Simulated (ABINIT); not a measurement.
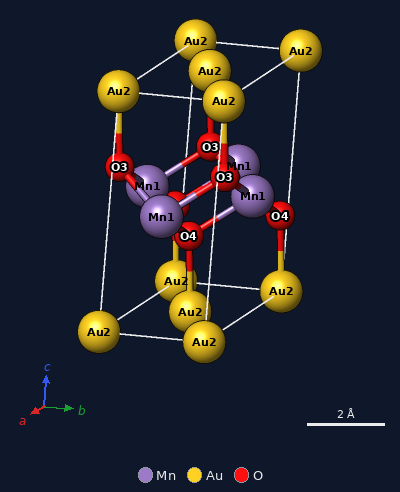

Fig. 1: The input geometry (ball-and-stick view of the cell 2 times as large as that of the calculation, set on its symmetry axes, seen slightly off an axis; atoms are numbered from 1 in the order of the input). An atom can appear more than once, as a periodic image. Near neighbours in the periodic cell (some may lie outside the picture): Mn has 6 O at 1.95 to 2.25 Å; Au has 2 O at 2.06 Å; O has 1 Au at 2.06 Å and 3 Mn at 1.95 to 2.25 Å.

## Hubbard response calculation, with input and output: MnAuO₂ (part 1 of 3)

MnAuO₂ (C2/m, 4 atoms in the cell), computed with Kohn-Sham DFT of a periodic cell, LDA, DFT+U, JTH PAW LDA v2.0, spin-polarised (ABINIT 10.8.3).

The structure derives from a Materials Project entry.

### Input file
```
# Datasets
ndtset 2

# Pseudopotentials
pp_dirpath "./"
pseudos "Mn.LDA_PW-JTH.xml, Au.LDA_PW-JTH.xml, O.LDA_PW-JTH.xml"

# Structure
acell 5.9771228821 5.9771228821 11.8867967815
rprim
     0.8861691135    -0.4633619560     0.0000000000
     0.8861691135     0.4633619560     0.0000000000
    -0.2260600871     0.0000000000     0.9741133594
ntypat 3
znucl 25 79 8
natom 4
typat 1 2 3 3
chkprim 0
chksymtnons 0
tolsym 1.0e-6
xred
            1/2            1/2            1/2
            0.0            0.0            0.0
   0.9008174100   0.9008174100   0.6643337700
   0.0991825900   0.0991825900   0.3356662300

# Plane-wave basis
ecut 22.0
pawecutdg 44.0

# k points
kptopt 2
ngkpt 5 5 2
nshiftk 1
shiftk 0.0 0.0 0.0

# Exchange and correlation
ixc 7

# Bands and occupations
nband 24
occopt 3
tsmear 0.00183747

# Spin
nsppol 2
spinat
     0.0000000000     0.0000000000     4.0000000000
     0.0000000000     0.0000000000     0.0000000000
     0.0000000000     0.0000000000     0.0000000000
     0.0000000000     0.0000000000     0.0000000000
nsym 1

# DFT+U
usepawu 1
lpawu 2 -1 -1
upawu 4.0 0.0 0.0 eV
jpawu 0.0 0.0 0.0 eV
dmatpuopt 2

# SCF cycle
nstep 120
tolvrs 1.0e-9

# Output
prteig 0
prtebands 0
prtden 0
prtwf 0

# Linear response
irdwfk 1
macro_uj 1
pawujat 1
pawujv1 -0.1 eV
pawujv2 0.1 eV
```

### File gs.abi
```
# Pseudopotentials
pp_dirpath "./"
pseudos "Mn.LDA_PW-JTH.xml, Au.LDA_PW-JTH.xml, O.LDA_PW-JTH.xml"

# Structure
acell 5.9771228821 5.9771228821 11.8867967815
rprim
     0.8861691135    -0.4633619560     0.0000000000
     0.8861691135     0.4633619560     0.0000000000
    -0.2260600871     0.0000000000     0.9741133594
ntypat 3
znucl 25 79 8
natom 4
typat 1 2 3 3
chkprim 0
chksymtnons 0
tolsym 1.0e-6
xred
            1/2            1/2            1/2
            0.0            0.0            0.0
   0.9008174100   0.9008174100   0.6643337700
   0.0991825900   0.0991825900   0.3356662300

# Plane-wave basis
ecut 22.0
pawecutdg 44.0

# k points
kptopt 2
ngkpt 5 5 2
nshiftk 1
shiftk 0.0 0.0 0.0

# Exchange and correlation
ixc 7

# Bands and occupations
nband 24
occopt 3
tsmear 0.00183747

# Spin
nsppol 2
spinat
     0.0000000000     0.0000000000     4.0000000000
     0.0000000000     0.0000000000     0.0000000000
     0.0000000000     0.0000000000     0.0000000000
     0.0000000000     0.0000000000     0.0000000000
nsym 1

# DFT+U
usepawu 1
lpawu 2 -1 -1
upawu 4.0 0.0 0.0 eV
jpawu 0.0 0.0 0.0 eV
dmatpuopt 2

# SCF cycle
nstep 120
tolvrs 1.0e-9

# Output
prteig 0
prtebands 0
prtden 0
```

Command:
```bash
abinit gs.abi > log 2>&1
ln -s gso_WFK runi_DS1_WFK
ln -s gso_WFK runi_DS2_WFK
abinit run.abi > log 2>&1
lruj runo_DS1_LRUJ.nc runo_DS2_LRUJ.nc > lruj.log 2>&1
```

### The program's output
```
.Version 10.8.3 of ABINIT
 DATASET    1 : space group P1 (#  1); Bravais aP (primitive triclinic)
================================================================================
 Values of the parameters that define the memory need for DATASET  1.
     intxc =       0    ionmov =       0      iscf =      17    lmnmax =      18
     lnmax =       6     mgfft =      54  mpssoang =       3    mqgrid =    3458
     natom =       4  nloc_mem =       2    nspden =       2   nspinor =       1
    nsppol =       2      nsym =       1    n1xccc =       1    ntypat =       3
    occopt =       3   xclevel =       1
       mpw =        1684          nfft =       39366          nkpt =          26
 PAW method is used; the additional fine FFT grid is defined by:
   mgfftf=        72    nfftf =     93312
================================================================================
================================================================================

 DATASET    2 : space group P1 (#  1); Bravais aP (primitive triclinic)
================================================================================
 Values of the parameters that define the memory need for DATASET  2.
     intxc =       0    ionmov =       0      iscf =      17    lmnmax =      18
     lnmax =       6     mgfft =      54  mpssoang =       3    mqgrid =    3458
     natom =       4  nloc_mem =       2    nspden =       2   nspinor =       1
    nsppol =       2      nsym =       1    n1xccc =       1    ntypat =       3
    occopt =       3   xclevel =       1
       mpw =        1684          nfft =       39366          nkpt =          26
 PAW method is used; the additional fine FFT grid is defined by:
   mgfftf=        72    nfftf =     93312
================================================================================
================================================================================

--------------------------------------------------------------------------------
------------- Echo of variables that govern the present computation ------------
--------------------------------------------------------------------------------
 -outvars: echo values of preprocessed input variables --------
            acell      5.9771228821E+00  5.9771228821E+00  1.1886796781E+01 Bohr
              amu      5.49380500E+01  1.96966540E+02  1.59994000E+01
         atvshift1      -0.00367   -0.00367   -0.00367   -0.00367   -0.00367
                        -0.00367   -0.00367   -0.00367   -0.00367   -0.00367
                         0.00000    0.00000    0.00000    0.00000    0.00000
                         0.00000    0.00000    0.00000    0.00000    0.00000
                         0.00000    0.00000    0.00000    0.00000    0.00000
                         0.00000    0.00000    0.00000    0.00000    0.00000
                         0.00000    0.00000    0.00000    0.00000    0.00000
                         0.00000    0.00000    0.00000    0.00000    0.00000
         atvshift2       0.00367    0.00367    0.00367    0.00367    0.00367
                         0.00367    0.00367    0.00367    0.00367    0.00367
                         0.00000    0.00000    0.00000    0.00000    0.00000
                         0.00000    0.00000    0.00000    0.00000    0.00000
                         0.00000    0.00000    0.00000    0.00000    0.00000
                         0.00000    0.00000    0.00000    0.00000    0.00000
                         0.00000    0.00000    0.00000    0.00000    0.00000
                         0.00000    0.00000    0.00000    0.00000    0.00000
          chkprim           0
      chksymtnons           0
           diemix      4.50000000E-01
             ecut      2.20000000E+01 Hartree
           irdwfk           1
              ixc           7
           jdtset        1    2
           kptopt           2
         kptrlatt        5    0    0      0    5    0      0    0    2
          kptrlen      2.37735936E+01
            lpawu           2      -1      -1
         macro_uj        1
            natom           4
            nband          24
        natvshift        5
           ndtset           2
            ngfft          27      27      54
          ngfftdg          36      36      72
             nkpt          26
           nspden           2
           nsppol           2
            nstep         120
             nsym           1
           ntypat           3
           occopt           3
        pawecutdg      4.40000000E+01 Hartree
           pawujv1    -3.6749322176E-03 Hartree
           pawujv2     3.6749322176E-03 Hartree
           prtden           0
        prtebands           0
           prteig           0
            prtwf           0
            rprim      8.8616911350E-01 -4.6336195600E-01  0.0000000000E+00
                       8.8616911350E-01  4.6336195600E-01  0.0000000000E+00
                      -2.2606008710E-01  0.0000000000E+00  9.7411335940E-01
          spgroup           1
           spinat      0.0000000000E+00  0.0000000000E+00  4.0000000000E+00
                       0.0000000000E+00  0.0000000000E+00  0.0000000000E+00
                       0.0000000000E+00  0.0000000000E+00  0.0000000000E+00
                       0.0000000000E+00  0.0000000000E+00  0.0000000000E+00
           tolsym      1.00000000E-06
           tolvrs      1.00000000E-09
           tsmear      1.83747000E-03 Hartree
            typat      1  2  3  3
            upawu      1.46997289E-01  0.00000000E+00  0.00000000E+00 Hartree
          usepawu           1
           useylm           1
           xangst      2.0919309278E+00  0.0000000000E+00  3.0636946239E+00
                       0.0000000000E+00  0.0000000000E+00  0.0000000000E+00
                       4.1051677987E+00  1.6824673233E-17  4.0706315993E+00
                       7.8694056905E-02  1.2518047858E-17  2.0567576486E+00
            xcart      3.9531765278E+00  0.0000000000E+00  5.7895437727E+00
                       0.0000000000E+00  0.0000000000E+00  0.0000000000E+00
                       7.7576428404E+00  3.1794024567E-17  7.6923788822E+00
                       1.4871021529E-01  2.3655682082E-17  3.8867086632E+00
             xred      5.0000000000E-01  5.0000000000E-01  5.0000000000E-01
                       0.0000000000E+00  0.0000000000E+00  0.0000000000E+00
                       9.0081741000E-01  9.0081741000E-01  6.6433377000E-01
                       9.9182590000E-02  9.9182590000E-02  3.3566623000E-01
            znucl       25.00000   79.00000    8.00000

================================================================================

 chkinp: Checking input parameters for consistency, jdtset=   1.

 chkinp: Checking input parameters for consistency, jdtset=   2.

================================================================================
== DATASET  1 ==================================================================

--- !DatasetInfo
iteration_state: {dtset: 1, }
dimensions: {natom: 4, nkpt: 26, mband: 24, nsppol: 2, nspinor: 1, nspden: 2, mpw: 1684, }
cutoff_energies: {ecut:  22.0, pawecutdg:  44.0, }
electrons: {nelect:   3.80000000E+01, charge:   0.00000000E+00, occopt:   3.00000000E+00, tsmear:   1.83747000E-03, }
meta: {optdriver: 0, ionmov: 0, optcell: 0, iscf: 17, paral_kgb: 0, }
...

 Exchange-correlation functional for the present dataset will be:
  LDA: Perdew-Wang 92 LSD fit to Ceperley-Alder data - ixc=7
  J.P.Perdew and Y.Wang, PRB 45, 13244 (1992)

 Real(R)+Recip(G) space primitive vectors, cartesian coordinates (Bohr,Bohr^-1):
 R(1)=  5.2967417 -2.7695713  0.0000000  G(1)=  0.0943977 -0.1805334  0.0219066
 R(2)=  5.2967417  2.7695714  0.0000000  G(2)=  0.0943977  0.1805334  0.0219066
 R(3)= -2.6871303  0.0000000 11.5790875  G(3)=  0.0000000  0.0000000  0.0863626
 Unit cell volume ucvol=  3.3972357E+02 bohr^3
 Angles (23,13,12)=  1.01556109E+02  1.01556109E+02  5.52085241E+01 degrees

 Coarse grid specifications (used for wave-functions):

 getcut: wavevector=  0.0000  0.0000  0.0000  ngfft=  27  27  54
         ecut(hartree)=     22.000   => boxcut(ratio)=   2.06176

 Fine grid specifications (used for densities):

 getcut: wavevector=  0.0000  0.0000  0.0000  ngfft=  36  36  72
         ecut(hartree)=     44.000   => boxcut(ratio)=   2.01741

--- Pseudopotential description ------------------------------------------------
- pspini: atom type   1  psp file is ./Mn.LDA_PW-JTH.xml
 Pseudopotential format is: paw10
 basis_size (lnmax)=  6 (lmn_size= 18), orbitals=   0   0   1   1   2   2
 Spheres core radius: rc_sph= 2.11191681
 Shapefunction is SIN type: shapef(r)=[sin(pi*r/rshp)/(pi*r/rshp)]**2
 Radius for shape functions =  1.80270168
 Compensation charge density is not taken into account in XC energy/potential

- pspini: atom type   2  psp file is ./Au.LDA_PW-JTH.xml
 Pseudopotential format is: paw10
 basis_size (lnmax)=  6 (lmn_size= 18), orbitals=   0   0   1   1   2   2
 Spheres core radius: rc_sph= 2.50869560
 Shapefunction is SIN type: shapef(r)=[sin(pi*r/rshp)/(pi*r/rshp)]**2
 Radius for shape functions =  2.26305713
 Compensation charge density is not taken into account in XC energy/potential

- pspini: atom type   3  psp file is ./O.LDA_PW-JTH.xml
 Pseudopotential format is: paw10
 basis_size (lnmax)=  4 (lmn_size=  8), orbitals=   0   0   1   1
 Spheres core radius: rc_sph= 1.41465230
 Shapefunction is SIN type: shapef(r)=[sin(pi*r/rshp)/(pi*r/rshp)]**2
 Radius for shape functions =  1.20231231
 Compensation charge density is not taken into account in XC energy/potential

   2.75113884E+03                                ecore*ucvol(ha*bohr**3)
--------------------------------------------------------------------------------

-inwffil : will read wavefunctions from disk file runi_DS1_WFK

 ******************************************
 DFT+U Method used: FLL
 ******************************************

================================================================================

--- !BeginCycle
iteration_state: {dtset: 1, }
solver: {iscf: 17, nstep: 120, nline: 4, wfoptalg: 10, }
tolerances: {tolvrs: 1.00E-09, }
...
```

Time and hardware: the ABINIT run behind this (4 atoms in its input) took 4.5 min of wall time on one thread of AMD EPYC 7R43 (Zen 3). The host was shared with other jobs.
